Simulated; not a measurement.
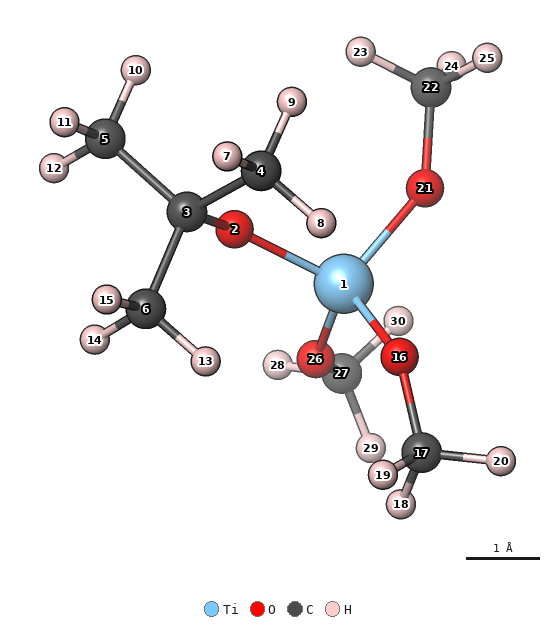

The input geometry (ball-and-stick view, seen at a tilt; atoms are numbered from 1 in the order of the input). Sticks mark near contacts. Bond lengths as drawn: C–C 1.54 Å, C–H 1.11 to 1.12 Å, C–O 1.40 to 1.43 Å and O–Ti 1.80 to 1.81 Å.

Geometry relaxation, with input and output: C$_{7}$H$_{18}$O$_{4}$Ti (charge +1) (part 1 of 3)

C$_{7}$H$_{18}$O$_{4}$Ti (Ti(OtBu)(OMe)3), charge +1, multiplicity 2, computed with UKS PBE-D4/def2-SVP.

The geometry: PBE-D4/def2-SVP start. Figures and captions count atoms from 1; the log counts them from 0 in places.

### Input
```yaml
crystal:
  periodic: [false, false, false]
  atoms:
    - {symbol: Ti, position_ang: [-0.443127, 0.382737, -0.926927]}
    - {symbol: O, position_ang: [-0.384105, -0.238905, 0.765330]}
    - {symbol: C, position_ang: [0.555495, -0.744084, 1.714346]}
    - {symbol: C, position_ang: [1.784438, 0.180063, 1.733925]}
    - {symbol: C, position_ang: [-0.146008, -0.759419, 3.079964]}
    - {symbol: C, position_ang: [0.953158, -2.164335, 1.282087]}
    - {symbol: H, position_ang: [2.545057, -0.176830, 2.457622]}
    - {symbol: H, position_ang: [2.246953, 0.217887, 0.726668]}
    - {symbol: H, position_ang: [1.487945, 1.209264, 2.021843]}
    - {symbol: H, position_ang: [-0.458816, 0.265904, 3.361505]}
    - {symbol: H, position_ang: [0.526640, -1.151059, 3.869676]}
    - {symbol: H, position_ang: [-1.051278, -1.396959, 3.038544]}
    - {symbol: H, position_ang: [1.424444, -2.135246, 0.278928]}
    - {symbol: H, position_ang: [0.057066, -2.814165, 1.227928]}
    - {symbol: H, position_ang: [1.672418, -2.615707, 1.995126]}
    - {symbol: O, position_ang: [1.103246, -0.027408, -1.770629]}
    - {symbol: C, position_ang: [1.626679, -0.807034, -2.805049]}
    - {symbol: H, position_ang: [0.828364, -1.362095, -3.351557]}
    - {symbol: H, position_ang: [2.351305, -1.555501, -2.408360]}
    - {symbol: H, position_ang: [2.170601, -0.172767, -3.542640]}
    - {symbol: O, position_ang: [-0.662123, 2.171139, -0.869013]}
    - {symbol: C, position_ang: [-0.853227, 3.226296, 0.025134]}
    - {symbol: H, position_ang: [-0.980253, 2.863810, 1.072573]}
    - {symbol: H, position_ang: [-1.760710, 3.813483, -0.245352]}
    - {symbol: H, position_ang: [0.014561, 3.925647, 0.006717]}
    - {symbol: O, position_ang: [-1.826946, -0.359005, -1.814165]}
    - {symbol: C, position_ang: [-2.951572, -0.013849, -2.567589]}
    - {symbol: H, position_ang: [-3.879736, -0.418632, -2.101985]}
    - {symbol: H, position_ang: [-2.883408, -0.435210, -3.596948]}
    - {symbol: H, position_ang: [-3.067080, 1.091959, -2.657731]}
basis:
  gaussian: {orbitals: def2-SVP}
total_charge: 1
magnetization: {spin_polarized: true, initial_magnetization: 1}
hamiltonian: {xc: pbe, dispersion: d4}
scf: {lower_state_search: "off"}
output: {orbitals: {seedname: orbitals}}
relax: {f_tol: 0.03, max_steps: 70}
```

Hardware: 4 threads of Arm Neoverse V2, 23 GiB of memory available, shared host.

Launched with:
```bash
dft run in.yaml --threads 4 --pin off --events-out ev --progress --plain --max-ram 6963MiB
```

### Output
```
Functional definition: PBE
  name "PBE"
  cite "Perdew, Burke & Ernzerhof, Phys. Rev. Lett. 77, 3865 (1996) doi:10.1103/PhysRevLett.77.3865"
  parent pbe
  parameter kappa = 0.804
  parameter beta = 0.06672455060314922
  exchange = pbe_x(kappa = kappa, mu = beta*pi^2/3)
  correlation = pbe_c(beta = beta)
these checks for a lower state are left out or cut short: stability, starts, cluster_reference, orbital_swaps, neighbouring_geometries, increment
3102 factors; their error is unknown
mean field evaluation 1: about -38773.5908 eV, gradient 9.5e1 eV
mean field evaluation 2: about -38138.0148 eV, gradient 3.5e2 eV
mean field evaluation 4: about -38763.4899 eV, gradient 1.2e2 eV
mean field evaluation 8: about -38800.7612 eV, gradient 5.8e1 eV
mean field evaluation 16: about -38814.1519 eV, gradient 2.9e-1 eV
mean field -38814.15318050 eV, -1426.3938202053 hartree, gradient 2.8e-6 eV, S^2 0.754405; 0 other end points of the search recorded, 0 dependent functions left out
the calculation of the forces begins
reference -38814.15326765 eV, -1426.3938234080 hartree; 57, 56 occupied and 218, 219 virtual orbitals, 3102 factors
relax step   1: F+E_penalty+E_count = -38814.88819987 eV  Δ(F+E_penalty+E_count) = +0.000e0 eV  max|allowed force component| = 1.045e0 eV/Å  Δτ_max = 0.0000 Å  (75 SCF iters, accepted)
these checks for a lower state are left out or cut short: stability, starts, cluster_reference, orbital_swaps, neighbouring_geometries, increment
3102 factors; their error is unknown
mean field evaluation 32: about -38814.2309 eV, gradient 2.5e-6 eV
mean field -38814.23089712 eV, -1426.3966762384 hartree, gradient 2.5e-6 eV, S^2 0.754570; 0 other end points of the search recorded, 0 dependent functions left out
[... from here on the field's lines of each further geometry are left out, up to the last ...]
relax step   2: F+E_penalty+E_count = -38814.96119249 eV  Δ(F+E_penalty+E_count) = -7.299e-2 eV  max|allowed force component| = 3.581e-1 eV/Å  Δτ_max = 0.0877 Å  (38 SCF iters, accepted)
relax step   3: F+E_penalty+E_count = -38815.00001486 eV  Δ(F+E_penalty+E_count) = -3.882e-2 eV  max|allowed force component| = 2.518e-1 eV/Å  Δτ_max = 0.1416 Å  (38 SCF iters, accepted)
relax step   4: F+E_penalty+E_count = -38815.02876013 eV  Δ(F+E_penalty+E_count) = -2.875e-2 eV  max|allowed force component| = 4.662e-1 eV/Å  Δτ_max = 0.1825 Å  (37 SCF iters, accepted)
relax step   5: F+E_penalty+E_count = -38815.05222626 eV  Δ(F+E_penalty+E_count) = -2.347e-2 eV  max|allowed force component| = 3.944e-1 eV/Å  Δτ_max = 0.1540 Å  (37 SCF iters, accepted)
relax step   6: F+E_penalty+E_count = -38815.07408098 eV  Δ(F+E_penalty+E_count) = -2.185e-2 eV  max|allowed force component| = 4.479e-1 eV/Å  Δτ_max = 0.1697 Å  (42 SCF iters, accepted)
relax step   7: F+E_penalty+E_count = -38815.09070629 eV  Δ(F+E_penalty+E_count) = -1.663e-2 eV  max|allowed force component| = 4.094e-1 eV/Å  Δτ_max = 0.1382 Å  (36 SCF iters, accepted)
relax step   8: F+E_penalty+E_count = -38815.10579365 eV  Δ(F+E_penalty+E_count) = -1.509e-2 eV  max|allowed force component| = 3.318e-1 eV/Å  Δτ_max = 0.1680 Å  (41 SCF iters, accepted)
relax step   9: F+E_penalty+E_count = -38815.11587779 eV  Δ(F+E_penalty+E_count) = -1.008e-2 eV  max|allowed force component| = 3.181e-1 eV/Å  Δτ_max = 0.1097 Å  (37 SCF iters, accepted)
relax step  10: F+E_penalty+E_count = -38815.12383330 eV  Δ(F+E_penalty+E_count) = -7.956e-3 eV  max|allowed force component| = 2.296e-1 eV/Å  Δτ_max = 0.0849 Å  (37 SCF iters, accepted)
relax step  11: F+E_penalty+E_count = -38815.12910041 eV  Δ(F+E_penalty+E_count) = -5.267e-3 eV  max|allowed force component| = 1.229e-1 eV/Å  Δτ_max = 0.0894 Å  (36 SCF iters, accepted)
relax step  12: F+E_penalty+E_count = -38815.13164763 eV  Δ(F+E_penalty+E_count) = -2.547e-3 eV  max|allowed force component| = 1.470e-1 eV/Å  Δτ_max = 0.1088 Å  (38 SCF iters, accepted)
relax step  13: F+E_penalty+E_count = -38815.13416561 eV  Δ(F+E_penalty+E_count) = -2.518e-3 eV  max|allowed force component| = 6.916e-2 eV/Å  Δτ_max = 0.0674 Å  (38 SCF iters, accepted)
relax step  14: F+E_penalty+E_count = -38815.13574370 eV  Δ(F+E_penalty+E_count) = -1.578e-3 eV  max|allowed force component| = 4.744e-2 eV/Å  Δτ_max = 0.0642 Å  (39 SCF iters, accepted)
relax step  15: F+E_penalty+E_count = -38815.13681603 eV  Δ(F+E_penalty+E_count) = -1.072e-3 eV  max|allowed force component| = 1.363e-1 eV/Å  Δτ_max = 0.0975 Å  (37 SCF iters, accepted)
relax step  16: F+E_penalty+E_count = -38815.13765228 eV  Δ(F+E_penalty+E_count) = -8.363e-4 eV  max|allowed force component| = 9.135e-2 eV/Å  Δτ_max = 0.0217 Å  (42 SCF iters, accepted)
relax step  17: F+E_penalty+E_count = -38815.13881605 eV  Δ(F+E_penalty+E_count) = -1.164e-3 eV  max|allowed force component| = 3.341e-2 eV/Å  Δτ_max = 0.0271 Å  (41 SCF iters, accepted)
relax step  18: F+E_penalty+E_count = -38815.14101682 eV  Δ(F+E_penalty+E_count) = -2.201e-3 eV  max|allowed force component| = 5.422e-2 eV/Å  Δτ_max = 0.0991 Å  (41 SCF iters, accepted)
relax step  19: F+E_penalty+E_count = -38815.13378123 eV  Δ(F+E_penalty+E_count) = +7.236e-3 eV  max|allowed force component| = 3.012e-1 eV/Å  Δτ_max = 0.1969 Å  (42 SCF iters, rejected (line search))
relax step  20: F+E_penalty+E_count = -38815.08173345 eV  Δ(F+E_penalty+E_count) = +5.928e-2 eV  max|allowed force component| = 6.108e-1 eV/Å  Δτ_max = 0.0984 Å  (39 SCF iters, rejected (line search))
relax step  21: F+E_penalty+E_count = -38815.14295237 eV  Δ(F+E_penalty+E_count) = -1.936e-3 eV  max|allowed force component| = 3.300e-2 eV/Å  Δτ_max = 0.0492 Å  (39 SCF iters, accepted)
relax step  22: F+E_penalty+E_count = -38815.14682430 eV  Δ(F+E_penalty+E_count) = -3.872e-3 eV  max|allowed force component| = 5.049e-2 eV/Å  Δτ_max = 0.0978 Å  (37 SCF iters, accepted)
relax step  23: F+E_penalty+E_count = -38815.15123247 eV  Δ(F+E_penalty+E_count) = -4.408e-3 eV  max|allowed force component| = 1.104e-1 eV/Å  Δτ_max = 0.1464 Å  (39 SCF iters, accepted)
relax step  24: F+E_penalty+E_count = -38815.15427962 eV  Δ(F+E_penalty+E_count) = -3.047e-3 eV  max|allowed force component| = 1.509e-1 eV/Å  Δτ_max = 0.0754 Å  (37 SCF iters, accepted)
relax step  25: F+E_penalty+E_count = -38815.15903324 eV  Δ(F+E_penalty+E_count) = -4.754e-3 eV  max|allowed force component| = 1.797e-1 eV/Å  Δτ_max = 0.0926 Å  (37 SCF iters, accepted)
relax step  26: F+E_penalty+E_count = -38815.16440535 eV  Δ(F+E_penalty+E_count) = -5.372e-3 eV  max|allowed force component| = 2.155e-1 eV/Å  Δτ_max = 0.1625 Å  (38 SCF iters, accepted)
relax step  27: F+E_penalty+E_count = -38815.16639570 eV  Δ(F+E_penalty+E_count) = -1.990e-3 eV  max|allowed force component| = 1.851e-1 eV/Å  Δτ_max = 0.0466 Å  (38 SCF iters, accepted)
relax step  28: F+E_penalty+E_count = -38815.16992229 eV  Δ(F+E_penalty+E_count) = -3.527e-3 eV  max|allowed force component| = 1.043e-1 eV/Å  Δτ_max = 0.0182 Å  (33 SCF iters, accepted)
relax step  29: F+E_penalty+E_count = -38815.16221807 eV  Δ(F+E_penalty+E_count) = +7.704e-3 eV  max|allowed force component| = 3.775e-1 eV/Å  Δτ_max = 0.0649 Å  (39 SCF iters, rejected (line search))
relax step  30: F+E_penalty+E_count = -38815.17240828 eV  Δ(F+E_penalty+E_count) = -2.486e-3 eV  max|allowed force component| = 2.567e-2 eV/Å  Δτ_max = 0.0316 Å  (39 SCF iters, accepted)
relax step  31: F+E_penalty+E_count = -38815.17313895 eV  Δ(F+E_penalty+E_count) = -7.307e-4 eV  max|allowed force component| = 3.275e-2 eV/Å  Δτ_max = 0.0415 Å  (39 SCF iters, accepted)
relax step  32: F+E_penalty+E_count = -38815.17366055 eV  Δ(F+E_penalty+E_count) = -5.216e-4 eV  max|allowed force component| = 2.190e-2 eV/Å  Δτ_max = 0.0588 Å  (37 SCF iters, accepted)
relax step  33: F+E_penalty+E_count = -38815.17414089 eV  Δ(F+E_penalty+E_count) = -4.803e-4 eV  max|allowed force component| = 2.745e-2 eV/Å  Δτ_max = 0.0447 Å  (36 SCF iters, accepted)
relax step  34: F+E_penalty+E_count = -38815.17488351 eV  Δ(F+E_penalty+E_count) = -7.426e-4 eV  max|allowed force component| = 4.937e-2 eV/Å  Δτ_max = 0.0982 Å  (36 SCF iters, accepted)
the calculation of the forces begins
reference -38814.47200204 eV, -1426.4055366809 hartree; 57, 56 occupied and 218, 219 virtual orbitals, 3102 factors
relax step  35: F+E_penalty+E_count = -38815.17519936 eV  Δ(F+E_penalty+E_count) = -3.158e-4 eV  max|allowed force component| = 3.526e-2 eV/Å  Δτ_max = 0.0166 Å  (33 SCF iters, accepted)
these checks for a lower state are left out or cut short: stability, starts, cluster_reference, orbital_swaps, neighbouring_geometries, increment
3102 factors; their error is unknown
mean field -38814.47263086 eV, -1426.4055597895 hartree, gradient 1.9e-6 eV, S^2 0.755649; 0 other end points of the search recorded, 0 dependent functions left out
the calculation of the forces begins
reference -38814.47271200 eV, -1426.4055627714 hartree; 57, 56 occupied and 218, 219 virtual orbitals, 3102 factors
relax step  36: F+E_penalty+E_count = -38815.17554725 eV  Δ(F+E_penalty+E_count) = -3.479e-4 eV  max|allowed force component| = 2.066e-2 eV/Å  Δτ_max = 0.0114 Å  (29 SCF iters, accepted)
```

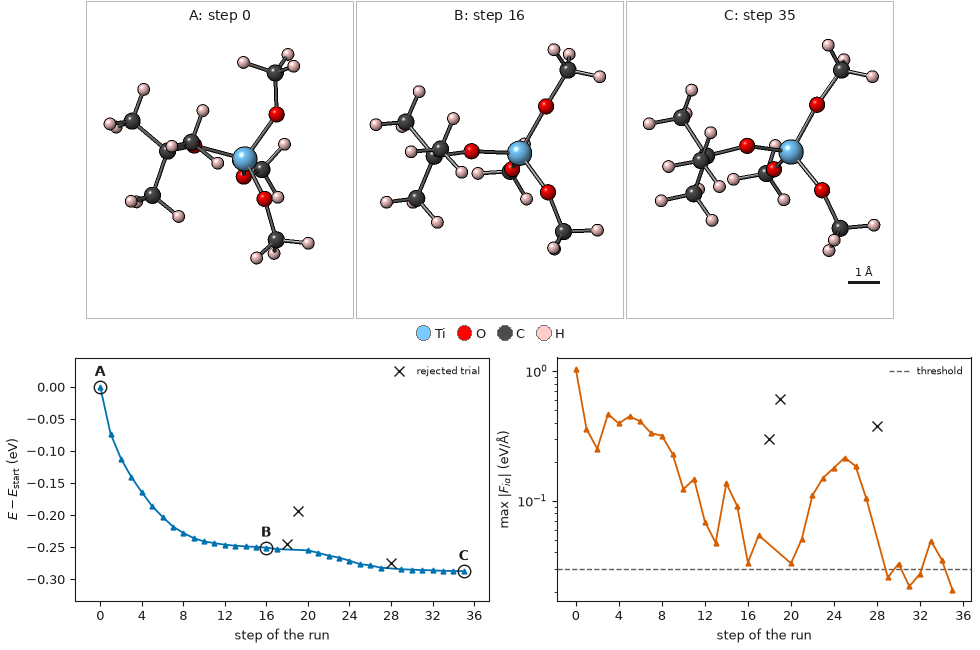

Frames of the relaxation (ball-and-stick view, seen at a tilt) above the curves, on which the letters mark them (the first geometry is step 0 here and step 1 in the log).

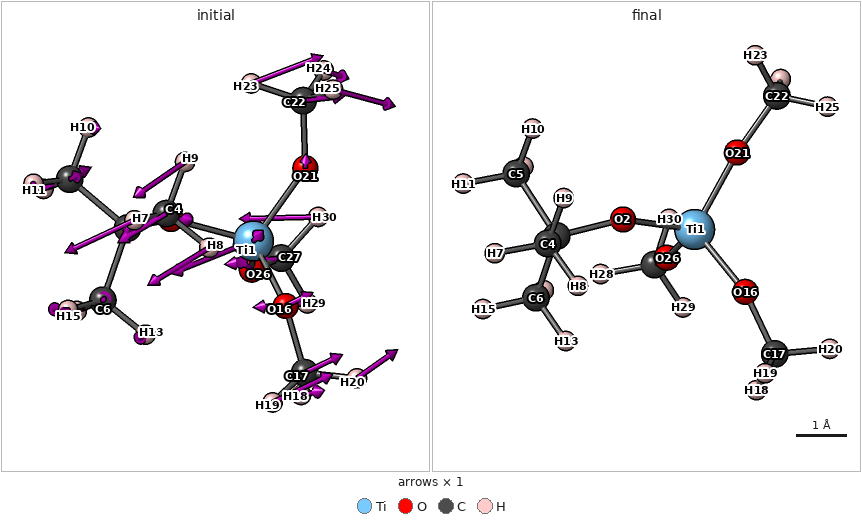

Before (left) and after (right) the relaxation, at one scale (ball-and-stick view, seen at a tilt). The pink arrows give the displacements, at true length. The energy falls by 0.287 eV in 35 geometry steps. Largest force component: 1 eV/Å at the start, 0.021 eV/Å at the end. The line search rejected the trial steps at points 18, 19, 28 (counted from 0) and went back. H28 moves most after the best rigid fit: 1.84 Å. Largest moves by element: H 1.84 Å, C 1.22 Å, O 1.05 Å, Ti 0.45 Å. Among the contacts that change: Ti1–O2 1.804 → 1.869 Å, Ti1–O26 1.803 → 1.755 Å, C3–C5 1.535 → 1.578 Å, Ti1–O21 1.803 → 1.773 Å. Among the angles that change: Ti1–O21–C22 141.9° → 173.7°, Ti1–O26–C27 141.4° → 163.8°, Ti1–O16–C17 142.4° → 155.4°. (Atoms are counted from 1 in the order of the input.)

```
Total energy: -38815.17562839 eV, -1426.4313944722 hartree
Atom 0 at    -0.176439     0.735442    -0.846816 Å, force    -0.009085    -0.000245    -0.013533 eV/Å
Atom 1 at     0.571031     0.183420     0.774654 Å, force    -0.006316     0.006643    -0.009996 eV/Å
Atom 2 at     0.674491    -0.861791     1.697666 Å, force    -0.002733    -0.011416     0.004387 eV/Å
Atom 3 at     2.094250    -0.841684     2.292055 Å, force     0.005121     0.005897     0.001677 eV/Å
Atom 4 at    -0.362268    -0.490868     2.828417 Å, force     0.008821     0.007985    -0.004365 eV/Å
Atom 5 at     0.299155    -2.203149     1.059566 Å, force    -0.002490     0.006440    -0.008534 eV/Å
Atom 6 at     2.183649    -1.616153     3.077980 Å, force    -0.001346     0.001154    -0.000735 eV/Å
Atom 7 at     2.832833    -1.053620     1.493765 Å, force    -0.004334     0.000308     0.001757 eV/Å
Atom 8 at     2.325560     0.146217     2.733673 Å, force     0.001602    -0.005623    -0.000371 eV/Å
Atom 9 at    -0.116404     0.495177     3.263320 Å, force    -0.004438    -0.006432    -0.000818 eV/Å
Atom 10 at    -0.286615    -1.275212     3.606978 Å, force    -0.001095     0.000349     0.001546 eV/Å
Atom 11 at    -1.385503    -0.475254     2.408147 Å, force     0.003314    -0.000210     0.002894 eV/Å
Atom 12 at     1.011985    -2.442859     0.244178 Å, force    -0.005490    -0.000391     0.002816 eV/Å
Atom 13 at    -0.723668    -2.171128     0.635034 Å, force     0.006637    -0.002577     0.000596 eV/Å
Atom 14 at     0.343344    -3.016325     1.809045 Å, force    -0.001095     0.003166     0.002510 eV/Å
Atom 15 at     1.191985     0.544579    -2.018642 Å, force    -0.007152    -0.011233    -0.003437 eV/Å
Atom 16 at     1.861904    -0.018459    -3.100207 Å, force    -0.001167    -0.003034     0.009597 eV/Å
Atom 17 at     1.353177    -0.929041    -3.483693 Å, force     0.010530     0.016411     0.006976 eV/Å
Atom 18 at     2.907760    -0.266617    -2.799238 Å, force    -0.017104     0.004183    -0.009189 eV/Å
Atom 19 at     1.950017     0.737405    -3.916944 Å, force     0.001426    -0.005801     0.008298 eV/Å
Atom 20 at    -0.654331     2.435299    -0.689715 Å, force     0.004980    -0.013528    -0.006710 eV/Å
Atom 21 at    -0.993176     3.791201    -0.714619 Å, force     0.001356    -0.005709    -0.001035 eV/Å
Atom 22 at    -0.785806     4.246722     0.279755 Å, force    -0.001655    -0.002769    -0.003039 eV/Å
Atom 23 at    -2.067208     3.924559    -0.961922 Å, force     0.004506     0.001741     0.001388 eV/Å
Atom 24 at    -0.369540     4.325839    -1.466068 Å, force    -0.003789    -0.002951     0.005307 eV/Å
Atom 25 at    -1.519528    -0.307180    -1.280107 Å, force     0.020664     0.017768     0.020592 eV/Å
Atom 26 at    -2.785662    -0.794986    -1.655591 Å, force    -0.013193    -0.001391    -0.011491 eV/Å
Atom 27 at    -3.069657    -1.642105    -0.995101 Å, force     0.005242     0.006019    -0.004147 eV/Å
Atom 28 at    -2.751917    -1.162382    -2.703042 Å, force     0.000484     0.002404     0.006726 eV/Å
Atom 29 at    -3.553438     0.002933    -1.572556 Å, force     0.007800    -0.007154     0.000331 eV/Å
Dipole moment:    -0.114068    -0.047800    -0.181052 e Å
Checks for a lower state left out: stability, starts, cluster_reference, orbital_swaps, neighbouring_geometries, increment
```

Timing: the PBE-D4/def2-SVP relaxation behind this (30 atoms in its input) took 5.1 min of wall time on 4 threads of Arm Neoverse V2. The machine was shared with other jobs. The program was a development build.
